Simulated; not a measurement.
# TiH (quartet): wave-function methods side by side, def2-TZVPP

Aim: climb from Hartree-Fock through coupled cluster for TiH (quartet) at one geometry and basis, and see what each rung misses.

Computed with an electronic-structure code, Gaussian basis. Level: def2-TZVPP, core rule «outside noble gas», up to 9 orbitals frozen.

Plan: UHF; CCSD(T) on ROHF; CCSD(T) on UHF; CCSDT(Q) on ROHF; CCSDT(Q) on UHF.

32 further runs of the same task are left out: 12 for a known fault of the program, 12 that didn't finish, 8 set aside as unsound or not needed.

## 1. What is computed

The geometry is a PBE0/def2-TZVP stationary point (not a proven minimum).

2 atoms, charge 0, spin multiplicity 4.

Atoms are counted from 1 here; the program's logs count them from 0.

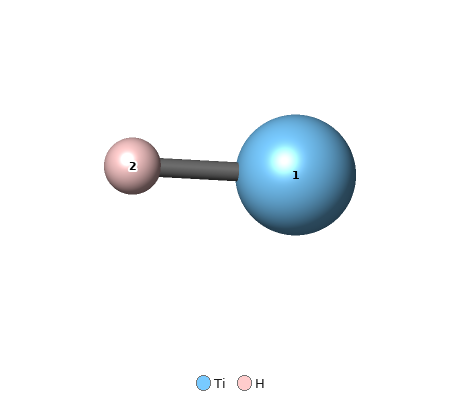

The structure; titanium blue, hydrogen pink; atoms are numbered from 1 in the order of the file.

Geometry (Å):

```xyz
2

Ti    0.00000    0.00000    0.00000
H     0.00000    0.00000    1.75397
```

In the tables R marks a restricted open-shell determinant and U an unrestricted one; energies count from the table's Hartree-Fock row.

## 2. UHF

in.yaml

```yaml
crystal:
  periodic: [false, false, false]
  atoms:
    - {symbol: Ti, position_ang: [0.000000, 0.000000, 0.000000]}
    - {symbol: H, position_ang: [0.000000, 0.000000, 1.753968]}
basis:
  gaussian: {orbitals: def2-TZVPP}
magnetization: {spin_polarized: true, initial_magnetization: 3}
hamiltonian: {xc: hf}
output: {orbitals: {seedname: orbitals}}
```

The run is started by

```bash
$ dft run in.yaml --threads 1 --pin off --events-out ev --progress --plain --max-ram 2393MiB
```

The program printed:

```text
Functional definition: HF
  name "HF"
  cite "Fock, Z. Phys. 61, 126 (1930) doi:10.1007/BF01340294"
  parent pbe
  exchange = exact_x
  correlation = 0
666 factors; their error is unknown
mean field evaluation 1: about -23098.2228 eV, gradient 1.3e1 eV
mean field evaluation 2: about -23099.7637 eV, gradient 6.6e0 eV
mean field evaluation 4: about -23100.3109 eV, gradient 1.3e0 eV
mean field evaluation 8: about -23100.3977 eV, gradient 1.6e-1 eV
mean field evaluation 16: about -23098.7390 eV, gradient 1.3e1 eV
mean field evaluation 32: about -23099.7518 eV, gradient 1.2e0 eV
mean field evaluation 64: about -23101.2975 eV, gradient 4.8e0 eV
mean field evaluation 96: about -23100.5720 eV, gradient 2.2e0 eV
mean field evaluation 128: about -23101.0847 eV, gradient 9.4e-1 eV
mean field evaluation 160: about -23100.8704 eV, gradient 1.7e0 eV
mean field evaluation 192: about -23099.8989 eV, gradient 1.7e0 eV
mean field evaluation 224: about -23098.9045 eV, gradient 1.5e0 eV
mean field evaluation 256: about -23101.1858 eV, gradient 1.4e0 eV
mean field evaluation 288: about -23099.5199 eV, gradient 7.1e0 eV
mean field evaluation 320: about -23098.2228 eV, gradient 1.3e1 eV
mean field evaluation 352: about -23090.9935 eV, gradient 1.0e1 eV
mean field evaluation 384: about -23100.9128 eV, gradient 2.1e-1 eV
mean field -23101.43907744 eV, -848.9622273781 hartree, gradient 4.4e-6 eV, S^2 3.756042; 8 other end points of the search recorded, 0 dependent functions left out
reference -23101.43907744 eV, -848.9622273781 hartree; 13, 10 occupied and 65, 68 virtual orbitals, 666 factors
Total energy: -23101.43907744 eV, -848.9622273781 hartree
```

Run time: 4.7 s. Hardware: 1 thread of Arm Neoverse V2, shared host.

From the report: ⟨S²⟩ of the determinant 3.756 (pure quartet: 3.75).

## 3. CCSD(T) on ROHF

in.yaml

```yaml
crystal:
  periodic: [false, false, false]
  atoms:
    - {symbol: Ti, position_ang: [0.000000, 0.000000, 0.000000]}
    - {symbol: H, position_ang: [0.000000, 0.000000, 1.753968]}
basis:
  gaussian: {orbitals: def2-TZVPP}
magnetization: {spin_polarized: false, initial_magnetization: 3}
correlation: {method: ccsd_t, electrons: outside_noble_gas}
output: {forces: true}
```

The command is unchanged.

The program printed, shortened:

```text
Functional definition: HF
  name "HF"
  cite "Fock, Z. Phys. 61, 126 (1930) doi:10.1007/BF01340294"
  parent pbe
[...]
510 factors; integrals over basis functions are off by at most 1.2e-3 eV
[...]
mean field -23101.31342236 eV, -848.9576096391 hartree, gradient 2.8e-6 eV, S^2 3.750000; 31 other end points of the search recorded, 0 dependent functions left out
[...]
determinant -23101.31342236 eV, -848.9576096391 hartree, with singles and doubles -23103.11316013 eV, -849.0237487823 hartree
determinant -23101.24336431 eV, -848.9550350532 hartree, with singles and doubles -23103.04655915 eV, -849.0213012413 hartree
determinant -23101.08304141 eV, -848.9491432954 hartree, with singles and doubles -23103.02532400 eV, -849.0205208642 hartree
determinant -23100.90780613 eV, -848.9427035174 hartree, with singles and doubles -23102.60416423 eV, -849.0050435279 hartree
[...]
determinant -23097.89560927 eV, -848.8320073248 hartree, with singles and doubles -23100.10192543 eV, -848.9130879480 hartree
[...]
9 core orbitals not correlated: weight in the atoms' cores, before any rotation towards them, 0.999 or more for the frozen orbitals, at most 0.000 for the correlated occupied ones
reference -23101.31342236 eV, -848.9576096391 hartree; 4, 1 occupied and 65, 68 virtual orbitals, 510 factors
second order -1.34984800 eV of doubles, -0.00482169 eV of singles
cycle   1  -1.79419215 eV  change   -3.9e-7 eV  update   6.5e-6
[...]
cycle  25  -1.79418706 eV  change   -3.3e-8 eV  update   7.8e-8
perturbative correction -0.04813269 eV, -0.0017688436 hartree
[...]
Total energy: -23103.15574211 eV, -849.0253136411 hartree
Atom 0 at     0.000000     0.000000     0.000000 Å, force     0.000000     0.000000    -0.450531 eV/Å
Atom 1 at     0.000000     0.000000     1.753968 Å, force    -0.000000    -0.000000     0.450531 eV/Å
Dipole moment:     0.000000     0.000000    -0.454963 e Å
```

Wall time 48 s (1 thread of Arm Neoverse V2, shared host); peak memory 0.38 GiB.

From the report: correlation -1.8423 eV; T1 0.064; largest double amplitude 0.04.

## 4. CCSD(T) on UHF

Changes to in.yaml since step 3:

```diff
@@ -7,3 +7,3 @@
   gaussian: {orbitals: def2-TZVPP}
-magnetization: {spin_polarized: false, initial_magnetization: 3}
+magnetization: {spin_polarized: true, initial_magnetization: 3}
 correlation: {method: ccsd_t, electrons: outside_noble_gas}
```

The command is unchanged.

The program printed, shortened:

```text
Functional definition: HF
  name "HF"
  cite "Fock, Z. Phys. 61, 126 (1930) doi:10.1007/BF01340294"
  parent pbe
[...]
510 factors; integrals over basis functions are off by at most 1.2e-3 eV
[...]
mean field -23101.43938742 eV, -848.9622387696 hartree, gradient 4.7e-6 eV, S^2 3.756042; 30 other end points of the search recorded, 0 dependent functions left out
determinant -23101.43938742 eV, -848.9622387696 hartree, with singles and doubles -23103.21524561 eV, -849.0275003543 hartree
determinant -23101.36600103 eV, -848.9595418697 hartree, with singles and doubles -23103.14694762 eV, -849.0249904497 hartree
determinant -23101.19919934 eV, -848.9534120205 hartree, with singles and doubles -23103.11518165 eV, -849.0238230719 hartree
determinant -23101.04234727 eV, -848.9476478134 hartree, with singles and doubles -23102.70888620 eV, -849.0088919892 hartree
[...]
determinant -23100.58966148 eV, -848.9310119174 hartree, with singles and doubles -23102.76468497 eV, -849.0109425565 hartree
9 core orbitals not correlated: weight in the atoms' cores, before any rotation towards them, 0.999 or more for the frozen orbitals, at most 0.000 for the correlated occupied ones
reference -23101.43938742 eV, -848.9622387696 hartree; 4, 1 occupied and 65, 68 virtual orbitals, 510 factors
second order -1.34096452 eV of doubles, -0.00000000 eV of singles
cycle   1  -1.76783712 eV  change    3.4e-7 eV  update   5.5e-6
[...]
cycle  16  -1.76783610 eV  change    9.7e-9 eV  update   7.2e-8
perturbative correction -0.04603178 eV, -0.0016916369 hartree
[...]
Total energy: -23103.25325531 eV, -849.0288971850 hartree
Atom 0 at     0.000000     0.000000     0.000000 Å, force     0.000001    -0.000000    -0.462949 eV/Å
Atom 1 at     0.000000     0.000000     1.753968 Å, force    -0.000001     0.000000     0.462949 eV/Å
Dipole moment:     0.000000    -0.000000    -0.449773 e Å
```

Run time: 50 s. Hardware: 1 thread of Arm Neoverse V2, shared host; peak memory 0.38 GiB.

From the report: ⟨S²⟩ of the determinant 3.756 (pure quartet: 3.75); correlation -1.8139 eV; T1 0.057; largest double amplitude 0.04.

## 5. CCSDT(Q) on ROHF

in.yaml

```yaml
crystal:
  periodic: [false, false, false]
  atoms:
    - {symbol: Ti, position_ang: [0.000000, 0.000000, 0.000000]}
    - {symbol: H, position_ang: [0.000000, 0.000000, 1.753968]}
basis:
  gaussian: {orbitals: def2-TZVPP}
magnetization: {spin_polarized: false, initial_magnetization: 3}
correlation: {method: ccsdt_q, electrons: outside_noble_gas}
```

Launched as before.

The program printed, shortened:

```text
Functional definition: HF
  name "HF"
  cite "Fock, Z. Phys. 61, 126 (1930) doi:10.1007/BF01340294"
  parent pbe
[...]
946 factors; integrals over basis functions are off by at most 1.7e-7 eV
[...]
mean field -23101.31342528 eV, -848.9576097465 hartree, gradient 2.9e-6 eV, S^2 3.750000; 34 other end points of the search recorded, 0 dependent functions left out
[...]
determinant -23101.31342528 eV, -848.9576097465 hartree, with singles and doubles -23103.11362252 eV, -849.0237657748 hartree
determinant -23101.24336725 eV, -848.9550351614 hartree, with singles and doubles -23103.04131152 eV, -849.0211083946 hartree
determinant -23101.08304436 eV, -848.9491434037 hartree, with singles and doubles -23103.01909565 eV, -849.0202919763 hartree
determinant -23100.90780915 eV, -848.9427036287 hartree, with singles and doubles -23102.60503005 eV, -849.0050753462 hartree
[...]
determinant -23098.61280906 eV, -848.8583639309 hartree, with singles and doubles -23100.54978786 eV, -848.9295465888 hartree
determinant -23098.59193803 eV, -848.8575969348 hartree, with singles and doubles -23100.70795730 eV, -848.9353592087 hartree
determinant -23098.47189623 eV, -848.8531854799 hartree, with singles and doubles -23100.46695973 eV, -848.9265027114 hartree
9 core orbitals not correlated: weight in the atoms' cores, before any rotation towards them, 0.999 or more for the frozen orbitals, at most 0.000 for the correlated occupied ones
reference -23101.31342528 eV, -848.9576097465 hartree; 4, 1 occupied and 65, 68 virtual orbitals, 946 factors
second order -1.34985472 eV of doubles, -0.00482169 eV of singles
cycle   1  -1.59700222 eV  change   -2.4e-1 eV  update   5.4e-2
[...]
cycle  14  -1.87049400 eV  change   -1.3e-7 eV  update   9.5e-8
perturbative correction -0.00198641 eV, -0.0000729994 hartree
Total energy: -23103.18590570 eV, -849.0264221327 hartree
```

It took 3.1 min on 1 thread of Arm Neoverse V2, shared host; peak memory 0.61 GiB.

From the report: correlation -1.8725 eV; T1 0.071; largest double amplitude 0.12.

## 6. CCSDT(Q) on UHF

Changes to in.yaml since step 5:

```diff
@@ -7,3 +7,3 @@
   gaussian: {orbitals: def2-TZVPP}
-magnetization: {spin_polarized: false, initial_magnetization: 3}
+magnetization: {spin_polarized: true, initial_magnetization: 3}
 correlation: {method: ccsdt_q, electrons: outside_noble_gas}
```

The command is unchanged.

The program printed, shortened:

```text
Functional definition: HF
  name "HF"
  cite "Fock, Z. Phys. 61, 126 (1930) doi:10.1007/BF01340294"
  parent pbe
[...]
946 factors; integrals over basis functions are off by at most 1.7e-7 eV
[...]
mean field -23101.43939038 eV, -848.9622388783 hartree, gradient 2.7e-6 eV, S^2 3.756042; 29 other end points of the search recorded, 0 dependent functions left out
determinant -23101.43939038 eV, -848.9622388783 hartree, with singles and doubles -23103.21525242 eV, -849.0275006047 hartree
determinant -23101.36600402 eV, -848.9595419796 hartree, with singles and doubles -23103.14695474 eV, -849.0249907112 hartree
determinant -23101.19920231 eV, -848.9534121295 hartree, with singles and doubles -23103.11518821 eV, -849.0238233126 hartree
determinant -23101.04235055 eV, -848.9476479339 hartree, with singles and doubles -23102.70889489 eV, -849.0088923086 hartree
[...]
determinant -23101.04235055 eV, -848.9476479339 hartree, with singles and doubles -23102.68429074 eV, -849.0079881228 hartree
determinant -23100.92505642 eV, -848.9433374541 hartree, with singles and doubles -23102.92824222 eV, -849.0169531742 hartree
determinant -23100.58966457 eV, -848.9310120308 hartree, with singles and doubles -23102.76468522 eV, -849.0109425656 hartree
9 core orbitals not correlated: weight in the atoms' cores, before any rotation towards them, 0.999 or more for the frozen orbitals, at most 0.000 for the correlated occupied ones
reference -23101.43939038 eV, -848.9622388783 hartree; 4, 1 occupied and 65, 68 virtual orbitals, 946 factors
second order -1.34097114 eV of doubles, -0.00000000 eV of singles
cycle   1  -1.58157760 eV  change   -2.4e-1 eV  update   5.3e-2
[...]
cycle  47  -1.83534461 eV  change   -1.4e-7 eV  update   3.0e-7
perturbative correction -0.00110457 eV, -0.0000405921 hartree
Total energy: -23103.27583955 eV, -849.0297271408 hartree
```

Wall time 2.1 min (1 thread of Arm Neoverse V2, shared host); peak memory 0.6 GiB.

From the report: ⟨S²⟩ of the determinant 3.756 (pure quartet: 3.75); correlation -1.8364 eV; T1 0.063; largest double amplitude 0.04.

## 7. Misses and costs

No level here is safe as a reference; RCCSDT(Q) serves as a yardstick only. Rows without a time come out of other runs: HF, MP2 and CCSD of CCSD(T), CCSDT of CCSDT(Q). The times of RCCSD(T), UCCSD(T) include forces.

| method | energy from the lowest RHF (kcal/mol) | from RCCSDT(Q) (kcal/mol) | time |
| --- | --- | --- | --- |
| RHF | 0.00 | +43.18 |  |
| UHF | -2.90 | +40.28 |  |
| RMP2 | -31.24 | +11.94 |  |
| UMP2 | -33.83 | +9.35 |  |
| RCCSD | -41.37 | +1.81 |  |
| UCCSD | -43.67 | -0.49 |  |
| RCCSD(T) | -42.48 | +0.70 | 48 s |
| UCCSD(T) | -44.73 | -1.55 | 50 s |
| RCCSDT | -43.13 | +0.05 |  |
| UCCSDT | -45.23 | -2.05 |  |
| RCCSDT(Q) | -43.18 | 0 | 3.1 min |
| UCCSDT(Q) | -45.25 | -2.07 | 2.1 min |

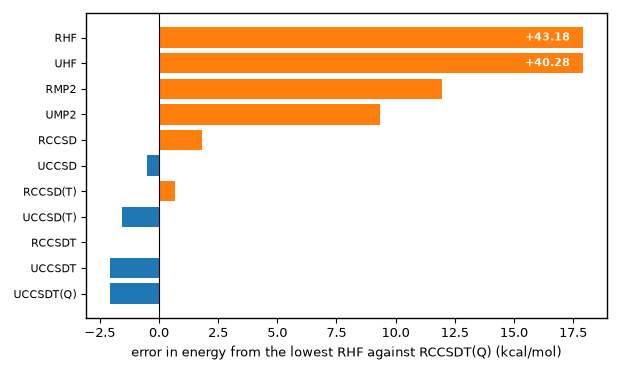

Error of each method against RCCSDT(Q). Bars with a number in them are cut short.

With the free atoms at the same levels and basis (separate runs), the atomisation energy is 2.149 eV at RCCSDT(Q), 2.138 eV at RCCSD(T), 2.125 eV at UCCSD(T), 1.784 eV at RHF.

## 8. Results

| quantity | value |
| --- | --- |
| RCCSDT(Q) below the RHF energy | -1.8725 eV |
| RMP2 from RCCSDT(Q) | +11.94 kcal/mol |
| UMP2 from RCCSDT(Q) | +9.35 kcal/mol |
| RCCSD from RCCSDT(Q) | +1.81 kcal/mol |
| RCCSD(T) from RCCSDT(Q) | +0.70 kcal/mol |
| UCCSD(T) from RCCSDT(Q) | -1.55 kcal/mol |
| UCCSDT(Q) from RCCSDT(Q) | -2.07 kcal/mol |
| T1 diagnostic | 0.064 |

In words: RCCSD(T) misses by +0.70 kcal/mol, 1.6 % of the correlation energy. CCSD(T) misses by +0.70 kcal/mol on the restricted determinant and by -1.55 kcal/mol on the unrestricted one; the two need not hold the same state or core. Warnings: large T1 diagnostic.
